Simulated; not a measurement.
**Mending a single-point calculation on GaCo**

System: GaCo (2 atoms in the cell).
Method of the first run: DFT, PBEsol, plane waves, PAW.

The structure derives from an entry of the Crystallography Open Database. Text and figures count atoms from 1; the logs count them from 0 in places.

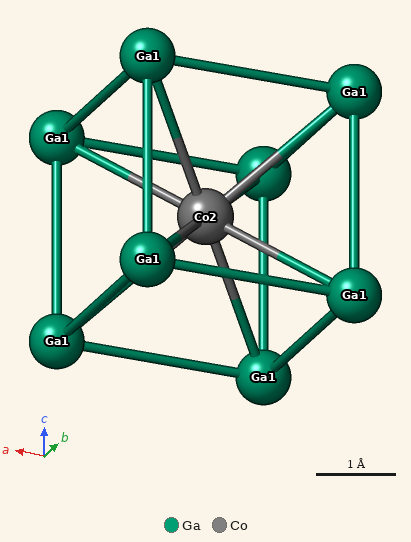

Figure 1. The structure as given in the input (ball-and-stick view of the cell of the calculation, seen at an oblique angle; atoms are numbered from 1 in the order of the input). An atom can appear more than once, as a periodic image.

## Input file, the first run
```yaml
crystal:
  lattice:
    - [2.8621655518, 0.0, 0.0]
    - [0.0, 2.8621655518, 0.0]
    - [0.0, 0.0, 2.8124058901]
  atoms:
    - { symbol: Ga, position: [0.0, 0.0, 0.0] }
    - { symbol: Co, position: [0.5, 0.5, 0.5] }
basis:
  ecutwfc: 420
kpoints:
  mp_grid: { grid: [0, 12, 12] }
hamiltonian:
  xc: pbesol
scf:
  occupations: { method: gaussian, width: 0.1 }
  max_iter: 50
output:
  forces: true
  eigenvalues: true
  stress: true
```

Command:
```bash
dft run input.yaml --threads 4 --pin off --max-ram 10240MiB --backend cpu --events-out ev --progress --plain --runs-dir out
```

Hardware: 4 threads of Intel Xeon (Sapphire Rapids), 192 GiB of memory available, shared host.

## Output (the first run)
```
Error: invalid value for `kpoints.mp_grid.grid`: each dimension must be in 1..=255
```

### What should be changed in this input?

A setting was made wrong on purpose: a mesh with a zero or a mesh and a spacing (`kpoints.mp_grid.grid`). The program refused the input: “invalid value for `kpoints.mp_grid.grid`: each dimension must be in 1..=255”

A run of the same system that converges differs from this input as follows (lines with − go, lines with + come):
```diff
-  mp_grid: { grid: [0, 12, 12] }
+  mp_grid: { grid: [12, 12, 12] }
-  max_iter: 50
```

## Output, shortened to warnings, some set-up lines, iterations and results (the second run)
```
Basis set: ecut = 420 eV, 461 PW (Γ), exchange–correlation on 40×40×40 points (8 copies of the dense FFT grid, shifted against one another)
Symmetry: 16 space group operations
k-points: 196 of 1728
Initial density: superposition of atomic densities (neutral atoms: chi_scale 0, normalization atom), corrected by the library's trained network
[...]
SCF iter   1: F=—  HF=-8836.871559 eV  |F-HF|=—  |Δ(HF+E_count)|=         —  Δρ=2.40e-2  dr2=8.17e-2  ethr=1.77e-3  ⟨swp⟩=5.2  Hψ=15144  notcnv=0
SCF iter   2: F=—  HF=-8836.863274 eV  |F-HF|=—  |Δ(HF+E_count)|=   8.28e-3  Δρ=1.15e-2  dr2=2.19e-2  ethr=2.72e-4  ⟨swp⟩=2.0  Hψ=5808  notcnv=0  defer=11
SCF iter   3: F=—  HF=-8836.861026 eV  |F-HF|=—  |Δ(HF+E_count)|=   2.25e-3  Δρ=2.01e-3  dr2=5.14e-4  ethr=7.31e-5  ⟨swp⟩=1.2  Hψ=3876  notcnv=0  defer=11
SCF iter   4: F=—  HF=-8836.860702 eV  |F-HF|=—  |Δ(HF+E_count)|=   3.24e-4  Δρ=5.98e-4  dr2=5.74e-5  ethr=1.71e-6  ⟨swp⟩=2.1  Hψ=5764  notcnv=0  defer=11
SCF iter   5: F=—  HF=-8836.860658 eV  |F-HF|=—  |Δ(HF+E_count)|=   4.36e-5  Δρ=1.64e-4  dr2=1.01e-6  ethr=1.91e-7  ⟨swp⟩=2.2  Hψ=5414  notcnv=0  defer=11
SCF iter   6: F=-8836.860659 eV  HF=-8836.860659 eV  |F-HF|=3.45e-8  |Δ(HF+E_count)|=   1.46e-6  Δρ=1.69e-5  dr2=3.12e-8  ethr=3.33e-10  ⟨swp⟩=6.4  Hψ=19217  notcnv=0
SCF 1 converged in 6 iterations: F = -8836.860659 eV  dr2 = 3.12e-8
SCF converged after 6 iterations
Free energy (F): -8836.860659 eV
Harris-Foulkes:  -8836.860659 eV  (|F-HF|=3.45e-8)
Internal energy: -8836.854497 eV  (E = F + TS)
E sigma→0 (E₀):  -8836.857578 eV
Entropy (-TS):   -0.006163 eV (-3.081 meV/atom)
Fermi energy:    17.451060 eV
--- Per-component energies (eV) ---
  E_band       = -200.451614
  E_kinetic    = 575.224616
  E_local      = -4410.341890  (includes V_loc(G=0)·N_el)
  E_nonlocal   = 887.262895
  E_hartree    = 1959.118151
  E_xc         = -228.007749
  E_vxc        = -264.997861  (∫ρ·V_xc dr)
  E_paw        = -3436.297831  (= ΣΔE_a)
  E_vpaw       = -905.846123  (= ΣTr[D̂ρ^β])
  E_aug_tail   = -0.000066  (compensation charges beyond the density's cutoff)
  E_ewald      = -4184.864020
  E_core_change = 1.051397  (= ΣΔE_core)
  E_smearing   = -0.006163  (= −TS)
  E_closure    = -0.000000  (closes the sum)
  Σ components = -8836.860659   (vs F -8836.860659, Δ=0.00e0)
--- Forces (eV/Å), atoms counted from 1 ---
  atom   1  Ga    -0.00000000     0.00000000     0.00000000
  atom   2  Co     0.00000000     0.00000000     0.00000000
  max |Σ_I F_I| component: 2.11e-28 eV/Å
--- Stress (GPa, compression-positive) ---
       -1.709817       0.000000       0.000000
        0.000000      -1.709817       0.000000
        0.000000       0.000000      -0.068311
  P = ⅓ Tr σ = -1.1626 GPa (-11.626 kbar)
```

## The two runs side by side

```tsv
quantity	the first run	the second run
outcome	refused	converged
free energy per atom (eV)	–	−4418.4303
gap on the mesh (eV)	–	0.00
pressure (GPa)	–	−1.16
volume per atom (Å³)	–	11.52
largest force (eV/Å)	–	0.000
SCF iterations	–	6
irreducible k-points	–	196
plane waves at Γ	–	461
```

Notes on the second run: The run has no spin polarisation, so a magnetic state may lie lower.
